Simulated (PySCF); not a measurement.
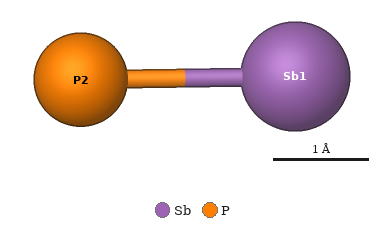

**Figure 1.** The structure (ball-and-stick view, seen at a tilt; atoms are numbered from 1 in the order of the input). Sticks mark near contacts. Bond lengths as drawn: P–Sb 2.28 Å.

# Single-point calculation of SbP (charge −1)

SbP, charge −1, multiplicity 2, computed with UKS-b3lyp/lanl2dz (PySCF 2.14.0).

## Input
```python
from pyscf import gto, dft

mol = gto.M(
    atom='Sb 0 0 0; P 0 0 2.277',
    basis='lanl2dz',
    ecp={'Sb': 'lanl2dz', 'P': 'lanl2dz'},
    charge=-1,
    spin=1,
    verbose=4,
)
mf = dft.UKS(mol, xc='b3lyp')
mf.grids.atom_grid = (99, 590)
mf.kernel()
mf.mulliken_pop()
mf.dip_moment()
print('orbital energies (hartree):', [e[max(0, n-3):n+3].round(4) for e, n in zip(mf.mo_energy, mol.nelec)])
```

Machine: 1 CPU thread, shared host.

Command:
```bash
OMP_NUM_THREADS=1 python input.py
```

## The program's output
```
PySCF version 2.14.0

[INPUT] verbose = 4
[INPUT] num. atoms = 2
[INPUT] num. electrons = 11
[INPUT] charge = -1
[INPUT] spin (= nelec alpha-beta = 2S) = 1
[INPUT] symmetry False subgroup None
[INPUT] Mole.unit = angstrom
[INPUT] Symbol           X                Y                Z      unit          X                Y                Z       unit  Magmom
[INPUT]  1 Sb     0.000000000000   0.000000000000   0.000000000000 AA    0.000000000000   0.000000000000   0.000000000000 Bohr   0.0
[INPUT]  2 P      0.000000000000   0.000000000000   2.277000000000 AA    0.000000000000   0.000000000000   4.302906385635 Bohr   0.0

nuclear repulsion = 5.81002647035573
number of shells = 8
number of NR pGTOs = 24
number of NR cGTOs = 16
basis = lanl2dz
ecp = {'Sb': 'lanl2dz', 'P': 'lanl2dz'}

******** <class 'pyscf.dft.uks.UKS'> ********
method = UKS
initial guess = minao
damping factor = 0
level_shift factor = 0
DIIS = <class 'pyscf.scf.diis.CDIIS'>
diis_start_cycle = 1
diis_space = 8
diis_damp = 0
SCF conv_tol = 1e-09
SCF conv_tol_grad = None
SCF max_cycles = 50
direct_scf = True
direct_scf_tol = 1e-13
number electrons alpha = 6  beta = 5
XC library pyscf.dft.libxc version 7.0.0
    S. Lehtola, C. Steigemann, M. J.T. Oliveira, and M. A.L. Marques.,  SoftwareX 7, 1–5 (2018)
XC functionals = b3lyp
    P. J. Stephens, F. J. Devlin, C. F. Chabalowski, and M. J. Frisch.,  J. Phys. Chem. 98, 11623 (1994)
radial grids:
    Treutler-Ahlrichs [JCP 102, 346 (1995); DOI:10.1063/1.469408] (M4) radial grids

becke partition: Becke, JCP 88, 2547 (1988); DOI:10.1063/1.454033
pruning grids: <function nwchem_prune>
grids dens level: 3
symmetrized grids: False
atomic radii adjust function: <function treutler_atomic_radii_adjust>
User specified grid scheme (99, 590)
small_rho_cutoff = 0
Set gradient conv threshold to 3.16228e-05
tot grids = 58816
init E= -4.83170362917817

WARN: alpha nocc = 6  HOMO 0.0362594824118431 >= LUMO 0.0362594824118437

  beta  nocc = 5  HOMO = -0.0558131867613891  LUMO = 0.0362594824118434

WARN: HOMO 0.0362594824118431 >= LUMO 0.0362594824118434

cycle= 1 E= -11.7898105015075  delta_E= -6.96  |g|= 0.334  |ddm|= 2.99
  alpha nocc = 6  HOMO = 0.0423863647004705  LUMO = 0.0874679804788226
  beta  nocc = 5  HOMO = -0.10215873908517  LUMO = 0.0713165681417068
  HOMO = 0.0423863647005  LUMO = 0.0713165681417  gap/eV = 0.78723
cycle= 2 E= -11.4330330353622  delta_E= 0.357  |g|= 0.644  |ddm|=  1.4
  alpha nocc = 6  HOMO = 0.0399507109915012  LUMO = 0.109749267639294
  beta  nocc = 5  HOMO = -0.0324176940202712  LUMO = 0.0894456883716233
  HOMO = 0.0399507109915  LUMO = 0.0894456883716  gap/eV = 1.34683
cycle= 3 E= -11.8885221479266  delta_E= -0.455  |g|= 0.145  |ddm|= 1.01
  alpha nocc = 6  HOMO = 0.0578976338211076  LUMO = 0.129443849774644
  beta  nocc = 5  HOMO = -0.00860189035766212  LUMO = 0.108754012923112
  HOMO = 0.0578976338211  LUMO = 0.108754012923  gap/eV = 1.38387
cycle= 4 E= -11.9115915383946  delta_E= -0.0231  |g|= 0.00815  |ddm|= 0.216
  alpha nocc = 6  HOMO = 0.0568155575712888  LUMO = 0.13078253868206
  beta  nocc = 5  HOMO = -0.010619396743455  LUMO = 0.109554356644603
  HOMO = 0.0568155575713  LUMO = 0.109554356645  gap/eV = 1.43510
cycle= 5 E= -11.9116815242087  delta_E= -9e-05  |g|= 0.00219  |ddm|= 0.0195
  alpha nocc = 6  HOMO = 0.0566815425420714  LUMO = 0.130786775246862
  beta  nocc = 5  HOMO = -0.0107561308920279  LUMO = 0.109524819517212
  HOMO = 0.0566815425421  LUMO = 0.109524819517  gap/eV = 1.43794
cycle= 6 E= -11.9116900140456  delta_E= -8.49e-06  |g|= 0.00048  |ddm|= 0.00504
  alpha nocc = 6  HOMO = 0.0566506726634708  LUMO = 0.130828107149658
  beta  nocc = 5  HOMO = -0.0107105109594232  LUMO = 0.109564549065634
  HOMO = 0.0566506726635  LUMO = 0.109564549066  gap/eV = 1.43986
cycle= 7 E= -11.911692916107  delta_E= -2.9e-06  |g|= 0.000317  |ddm|= 0.00364
  alpha nocc = 6  HOMO = 0.0566421896682615  LUMO = 0.130848330714878
  beta  nocc = 5  HOMO = -0.0107090296038434  LUMO = 0.109631471064402
  HOMO = 0.0566421896683  LUMO = 0.109631471064  gap/eV = 1.44191
cycle= 8 E= -11.9116955501483  delta_E= -2.63e-06  |g|= 0.000111  |ddm|= 0.00601
  alpha nocc = 6  HOMO = 0.0566464684620638  LUMO = 0.13085364629108
  beta  nocc = 5  HOMO = -0.01071047842014  LUMO = 0.109671656769792
  HOMO = 0.0566464684621  LUMO = 0.10967165677  gap/eV = 1.44289
cycle= 9 E= -11.9116959113672  delta_E= -3.61e-07  |g|= 4.39e-05  |ddm|= 0.00275
  alpha nocc = 6  HOMO = 0.0566460663695361  LUMO = 0.130852811774157
  beta  nocc = 5  HOMO = -0.0107106227038807  LUMO = 0.109679504679454
  HOMO = 0.0566460663695  LUMO = 0.109679504679  gap/eV = 1.44311
cycle= 10 E= -11.9116959222056  delta_E= -1.08e-08  |g|= 1.09e-05  |ddm|= 0.000423
  alpha nocc = 6  HOMO = 0.0566456524248425  LUMO = 0.130852551773762
  beta  nocc = 5  HOMO = -0.0107106280100138  LUMO = 0.109680028127975
  HOMO = 0.0566456524248  LUMO = 0.109680028128  gap/eV = 1.44314
cycle= 11 E= -11.9116959223774  delta_E= -1.72e-10  |g|= 4.99e-07  |ddm|= 3.21e-05
  alpha nocc = 6  HOMO = 0.0566456765596089  LUMO = 0.130852557863086
  beta  nocc = 5  HOMO = -0.0107105979527057  LUMO = 0.109680051807333
  HOMO = 0.0566456765596  LUMO = 0.109680051807  gap/eV = 1.44314
```

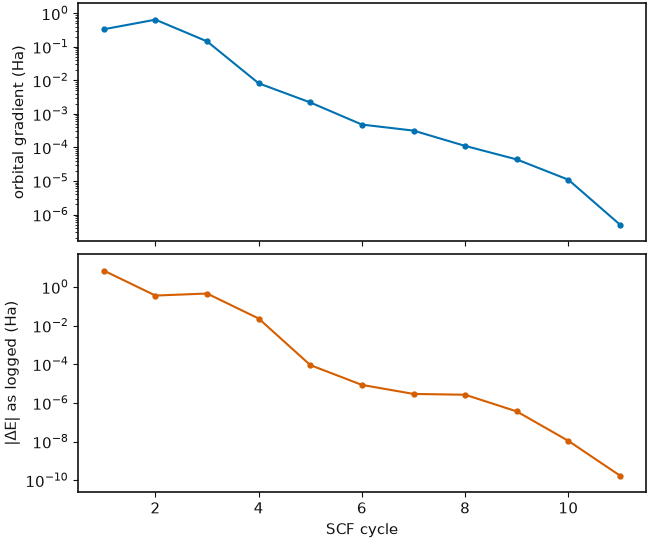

**Figure 2.** Convergence of the self-consistent field: orbital gradient and size of the energy change against the SCF cycle. The residual falls almost steadily, with no more than small rises.

```
Extra cycle  E= -11.9116959223753  delta_E= 2.05e-12  |g|= 1.49e-06  |ddm|= 2.61e-06
converged SCF energy = -11.9116959223753  <S^2> = 0.75240965  2S+1 = 2.0024082
 ** Mulliken pop       alpha | beta **
pop of  0 Sb 5s        0.26014 | 0.25860
pop of  0 Sb 6s        0.70409 | 0.69822
pop of  0 Sb 5px       0.21620 | 0.21922
pop of  0 Sb 5py       0.41220 | 0.21784
pop of  0 Sb 5pz       0.32074 | 0.32672
pop of  0 Sb 6px       0.29173 | 0.30219
pop of  0 Sb 6py       0.56471 | 0.31632
pop of  0 Sb 6pz       0.15943 | 0.17042
pop of  1 P 3s        0.46767 | 0.46357
pop of  1 P 4s        0.50495 | 0.50025
pop of  1 P 3px       0.21113 | 0.18056
pop of  1 P 3py       0.40097 | 0.17152
pop of  1 P 3pz       0.29721 | 0.29163
pop of  1 P 4px       0.33149 | 0.29804
pop of  1 P 4py       0.57157 | 0.29432
pop of  1 P 4pz       0.28576 | 0.29058
In total             6.00000 | 5.00000
 ** Mulliken atomic charges   ( Nelec_alpha | Nelec_beta ) **
charge of  0Sb =     -0.43878  (     2.92925      2.50954 )
charge of  1P =     -0.56122  (     3.07075      2.49046 )

WARN: System has nonzero charge -1; the dipole moment is origin-dependent.
Location of origin: [0. 0. 0.]

Dipole moment(X, Y, Z, Debye):  0.00000, -0.00000, -5.63216
orbital energies (hartree): [array([-0.044 , -0.0373,  0.0566,  0.102 ,  0.2171,  0.4873]), array([-0.036 , -0.0311, -0.0107,  0.1097,  0.1309,  0.224 ])]
```

## Results in brief

- outcome: converged
- SCF energy: −11.911696 hartree
- ⟨S²⟩: 0.752
- wall time: 2.9 s

Hardware used: one thread of Intel Xeon Platinum 8488C. The machine was shared with other jobs.
